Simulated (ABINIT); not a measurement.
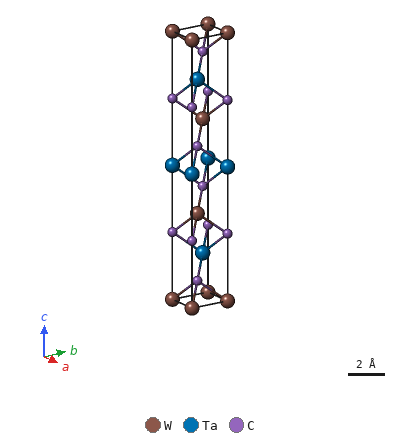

*The structure as given in the input (ball-and-stick view of the cell 3 times as large as that of the calculation, set on its symmetry axes, seen slightly off an axis). An atom can appear more than once, as a periodic image.*

## Band-structure run of TaWC$_{2}$ (part 1 of 3)

The run: band-structure run of TaWC$_{2}$ (4 atoms in the cell). Method and program: Kohn-Sham DFT of a periodic cell, TB-mBJ, JTH PAW LDA v2.0, no spin polarisation (ABINIT 10.8.3).

The structure derives from a Materials Project entry.

Input:
```
# Datasets: ground state, then fixed potential
ndtset 2

# Pseudopotentials
pp_dirpath "./"
pseudos "W.LDA_PW-JTH.xml, Ta.LDA_PW-JTH.xml, C.LDA_PW-JTH.xml"

# Structure
acell 10.2326232129 10.2326232129 10.232623213
rprim
     0.2902848734     0.1675960498     0.9421498057
    -0.2902848734     0.1675960498     0.9421498057
     0.0000000000    -0.3351920996     0.9421498057
ntypat 3
znucl 74 73 6
natom 4
typat 1 2 3 3
xred
     0.0000000000     0.0000000000     0.0000000000
     0.5000000000     0.5000000000     0.5000000000
     0.2509330000     0.2509330000     0.2509330000
     0.7490670000     0.7490670000     0.7490670000

# Plane-wave basis
ecut 23.0
pawecutdg 45.0

# Exchange and correlation
ixc -208012
usekden 1
pawxcdev 0

# Bands and occupations
occopt 3
tsmear 0.05 eV

# SCF cycle
nstep 100
diemix 0.3
optforces 0
optstress 0

# Output
iomode 3
prtwf 0
prteig 0
prtebands 0
enunit 1
prtden1 1
prtkden1 1

# Dataset 1
kptopt1 1
ngkpt1 6 6 6
nshiftk1 1
shiftk1 0.0 0.0 0.0
nband1 22
tolvrs1 1.0e-7

# Dataset 2: bands along G-L-B1
iscf2 -2
getden2 1
getkden2 1
nband2 28
nbdbuf2 4
tolwfr2 1.0e-11
kptopt2 -2
ndivsm2 6
prteig2 1
kptbounds2
     0.0000000000     0.0000000000     0.0000000000
     0.5000000000     0.0000000000     0.0000000000
     0.5000000000     0.1877624847    -0.1877624847
```

Run on 1 thread of Arm Neoverse V2, 24 GiB of memory available, shared host.

Command:
```bash
abinit run.abi > log 2>&1
```

What the program printed:
```
.Version 10.8.3 of ABINIT
 DATASET    1 : space group R-3 m (#166); Bravais hR (rhombohedral)
================================================================================
 Values of the parameters that define the memory need for DATASET  1.
     intxc =       0    ionmov =       0      iscf =       7    lmnmax =      18
     lnmax =       6     mgfft =      48  mpssoang =       3    mqgrid =    3001
     natom =       4  nloc_mem =       2    nspden =       1   nspinor =       1
    nsppol =       1      nsym =      12    n1xccc =       1    ntypat =       3
    occopt =       3   xclevel =       2
       mpw =        1572          nfft =      110592          nkpt =          32
 PAW method is used; the additional fine FFT grid is defined by:
   mgfftf=        64    nfftf =    262144
================================================================================
================================================================================

 DATASET    2 : space group R-3 m (#166); Bravais hR (rhombohedral)
================================================================================
 Values of the parameters that define the memory need for DATASET  2.
     intxc =       0    ionmov =       0      iscf =      -2    lmnmax =      18
     lnmax =       6     mgfft =      48  mpssoang =       3    mqgrid =    3001
     natom =       4  nloc_mem =       2    nspden =       1   nspinor =       1
    nsppol =       1      nsym =      12    n1xccc =       1    ntypat =       3
    occopt =       3   xclevel =       2
       mpw =        1564          nfft =      110592          nkpt =          16
 PAW method is used; the additional fine FFT grid is defined by:
   mgfftf=        64    nfftf =    262144
================================================================================
================================================================================

--------------------------------------------------------------------------------
------------- Echo of variables that govern the present computation ------------
--------------------------------------------------------------------------------
 -outvars: echo values of preprocessed input variables --------
            acell      1.0232623213E+01  1.0232623213E+01  1.0232623213E+01 Bohr
              amu      1.83850000E+02  1.80947900E+02  1.20110000E+01
           diemix      3.00000000E-01
             ecut      2.30000000E+01 Hartree
           enunit           1
           getden1          0
           getden2          1
          getkden1          0
          getkden2          1
             iscf1          7
             iscf2         -2
              ixc     -208012
           jdtset        1    2
           kptopt1          1
           kptopt2         -2
         kptrlatt        6    0    0      0    6    0      0    0    6
          kptrlen1     3.56445088E+01
          kptrlen2     3.00000000E+01
            natom           4
            nband1         22
            nband2         28
           nbdbuf1          0
           nbdbuf2          4
           ndtset           2
           ndivsm1          0
           ndivsm2          6
            ngfft          48      48      48
          ngfftdg          64      64      64
             nkpt1         32
             nkpt2         16
            nstep         100
             nsym          12
           ntypat           3
           occopt           3
        optforces           0
        optstress           0
        pawecutdg      4.50000000E+01 Hartree
         pawxcdev           0
        prtebands           0
           prteig1          0
           prteig2          1
          prtkden           1
            prtwf           0
            rprim      2.9028487340E-01  1.6759604980E-01  9.4214980570E-01
                      -2.9028487340E-01  1.6759604980E-01  9.4214980570E-01
                       0.0000000000E+00 -3.3519209960E-01  9.4214980570E-01
           shiftk1     0.00000000E+00  0.00000000E+00  0.00000000E+00
           shiftk2     5.00000000E-01  5.00000000E-01  5.00000000E-01
          spgroup         166
           tolvrs1     1.00000000E-07
           tolvrs2     0.00000000E+00
           tolwfr1     0.00000000E+00
           tolwfr2     1.00000000E-11
           tsmear      1.83746611E-03 Hartree
            typat      1  2  3  3
          usekden           1
           useylm           1
           xangst      0.0000000000E+00  0.0000000000E+00  0.0000000000E+00
                       3.0245455975E-17 -8.8689713022E-12  7.6524295026E+00
                      -2.0014399011E-17 -4.4509801460E-12  3.8404941848E+00
                      -6.7241089664E-17 -1.3287004462E-11  1.1464364821E+01
            xcart      0.0000000000E+00  0.0000000000E+00  0.0000000000E+00
                       5.7155628346E-17 -1.6759926780E-11  1.4460995958E+01
                      -3.7821732705E-17 -8.4111334679E-12  7.2574821974E+00
                      -1.2706724387E-16 -2.5108799467E-11  2.1664509718E+01
             xred      0.0000000000E+00  0.0000000000E+00  0.0000000000E+00
                       5.0000000000E-01  5.0000000000E-01  5.0000000000E-01
                       2.5093300000E-01  2.5093300000E-01  2.5093300000E-01
                       7.4906700000E-01  7.4906700000E-01  7.4906700000E-01
            znucl       74.00000   73.00000    6.00000

================================================================================

 chkinp: Checking input parameters for consistency, jdtset=   1.

 chkinp: Checking input parameters for consistency, jdtset=   2.

================================================================================
== DATASET  1 ==================================================================

--- !DatasetInfo
iteration_state: {dtset: 1, }
dimensions: {natom: 4, nkpt: 32, mband: 22, nsppol: 1, nspinor: 1, nspden: 1, mpw: 1572, }
cutoff_energies: {ecut:  23.0, pawecutdg:  45.0, }
electrons: {nelect:   3.50000000E+01, charge:   0.00000000E+00, occopt:   3.00000000E+00, tsmear:   1.83746611E-03, }
meta: {optdriver: 0, ionmov: 0, optcell: 0, iscf: 7, paral_kgb: 0, }
...

 Real(R)+Recip(G) space primitive vectors, cartesian coordinates (Bohr,Bohr^-1):
 R(1)=  2.9703757  1.7149472  9.6406640  G(1)=  0.1683289  0.0971847  0.0345758
 R(2)= -2.9703757  1.7149472  9.6406640  G(2)= -0.1683289  0.0971847  0.0345758
 R(3)=  0.0000000 -3.4298945  9.6406640  G(3)=  0.0000000 -0.1943694  0.0345758
 Unit cell volume ucvol=  2.9465943E+02 bohr^3
 Angles (23,13,12)=  3.37500235E+01  3.37500235E+01  3.37500235E+01 degrees

 Coarse grid specifications (used for wave-functions):

 getcut: wavevector=  0.0000  0.0000  0.0000  ngfft=  48  48  48
         ecut(hartree)=     23.000   => boxcut(ratio)=   2.17284

 Fine grid specifications (used for densities):

 getcut: wavevector=  0.0000  0.0000  0.0000  ngfft=  64  64  64
         ecut(hartree)=     45.000   => boxcut(ratio)=   2.07189

--- Pseudopotential description ------------------------------------------------
- pspini: atom type   1  psp file is ./W.LDA_PW-JTH.xml
 Pseudopotential format is: paw10
 basis_size (lnmax)=  6 (lmn_size= 18), orbitals=   0   0   1   1   2   2
 Spheres core radius: rc_sph= 2.41188978
 Shapefunction is BESSEL type: shapef(r,l)=aa(1,l)*jl(q(1,l)*r)+aa(2,l)*jl(q(2,l)*r)
 Radius for shape functions =  2.10354610
 Compensation charge density is not taken into account in XC energy/potential

- pspini: atom type   2  psp file is ./Ta.LDA_PW-JTH.xml
 Pseudopotential format is: paw10
 basis_size (lnmax)=  6 (lmn_size= 18), orbitals=   0   0   1   1   2   2
 Spheres core radius: rc_sph= 2.41973345
 Shapefunction is SIN type: shapef(r)=[sin(pi*r/rshp)/(pi*r/rshp)]**2
 Radius for shape functions =  2.11065461
 Compensation charge density is not taken into account in XC energy/potential

- pspini: atom type   3  psp file is ./C.LDA_PW-JTH.xml
 Pseudopotential format is: paw10
 basis_size (lnmax)=  4 (lmn_size=  8), orbitals=   0   0   1   1
 Spheres core radius: rc_sph= 1.50736703
 Shapefunction is SIN type: shapef(r)=[sin(pi*r/rshp)/(pi*r/rshp)]**2
 Radius for shape functions =  1.30052589
 Compensation charge density is not taken into account in XC energy/potential

   4.57643420E+03                                ecore*ucvol(ha*bohr**3)
--------------------------------------------------------------------------------

================================================================================

--- !BeginCycle
iteration_state: {dtset: 1, }
solver: {iscf: 7, nstep: 100, nline: 4, wfoptalg: 10, }
tolerances: {tolvrs: 1.00E-07, }
...

     iter   Etot(hartree)      deltaE(h)  residm     vres2
 ETOT  1  -109.82744474216    -1.098E+02 9.120E+00 9.857E+03
 ETOT  2  -115.44388862570    -5.616E+00 1.122E-01 7.373E+03
 ETOT  3  -115.33951423670     1.044E-01 1.058E-01 2.463E+03
 ETOT  4  -115.05883863726     2.807E-01 4.389E-02 1.958E+02
 ETOT  5  -115.10800628698    -4.917E-02 1.858E-02 6.303E+01
 ETOT  6  -115.01692088999     9.109E-02 7.138E-03 4.329E+01
 ETOT  7  -115.08244595464    -6.553E-02 8.663E-03 1.843E+01
 ETOT  8  -115.06759231808     1.485E-02 1.926E-03 5.141E+00
 ETOT  9  -115.07065500922    -3.063E-03 1.768E-03 2.067E+00
 ETOT 10  -115.06837488897     2.280E-03 1.199E-03 7.986E-01
 ETOT 11  -115.06739898282     9.759E-04 4.243E-04 3.636E-01
 ETOT 12  -115.06755178548    -1.528E-04 7.172E-04 1.872E-01
 ETOT 13  -115.06903299753    -1.481E-03 2.946E-04 9.665E-02
 ETOT 14  -115.06856315055     4.698E-04 3.755E-04 4.319E-02
 ETOT 15  -115.06853177427     3.138E-05 2.193E-04 2.144E-02
 ETOT 16  -115.06827842358     2.534E-04 2.011E-04 1.045E-02
 ETOT 17  -115.06854234810    -2.639E-04 1.693E-04 5.681E-03
 ETOT 18  -115.06842672689     1.156E-04 1.784E-04 2.460E-03
 ETOT 19  -115.06840442023     2.231E-05 1.278E-04 1.189E-03
 ETOT 20  -115.06839344508     1.098E-05 1.519E-04 6.007E-04
 ETOT 21  -115.06840144627    -8.001E-06 9.367E-05 2.908E-04
 ETOT 22  -115.06840779150    -6.345E-06 1.252E-04 1.434E-04
 ETOT 23  -115.06840890155    -1.110E-06 6.731E-05 7.057E-05
 ETOT 24  -115.06841497003    -6.068E-06 1.005E-04 3.730E-05
 ETOT 25  -115.06840630628     8.664E-06 4.759E-05 1.657E-05
 ETOT 26  -115.06841238850    -6.082E-06 7.888E-05 9.966E-06
 ETOT 27  -115.06840524821     7.140E-06 3.325E-05 3.928E-06
 ETOT 28  -115.06840708163    -1.833E-06 6.088E-05 1.953E-06
 ETOT 29  -115.06840441077     2.671E-06 2.302E-05 1.381E-06
 ETOT 30  -115.06840570999    -1.299E-06 4.637E-05 5.692E-07
 ETOT 31  -115.06840642111    -7.111E-07 1.615E-05 2.573E-07
 ETOT 32  -115.06840670287    -2.818E-07 3.497E-05 1.135E-07
 ETOT 33  -115.06840697142    -2.686E-07 1.636E-05 5.503E-08

 At SCF step   33       vres2   =  5.50E-08 < tolvrs=  1.00E-07 =>converged.

Result for kinetic energy density :

--------------------------------------------------------------------------------
 Total kinetic energy density [Ha/Bohr^3]
)     Maximum=    6.9268E-01  at reduced coord.    0.7500    0.7500    0.7500
)     Minimum=    1.1065E-02  at reduced coord.    0.1250    0.1250    0.1250
   Integrated=    1.9388E+01
--------------------------------------------------------------------------------
```
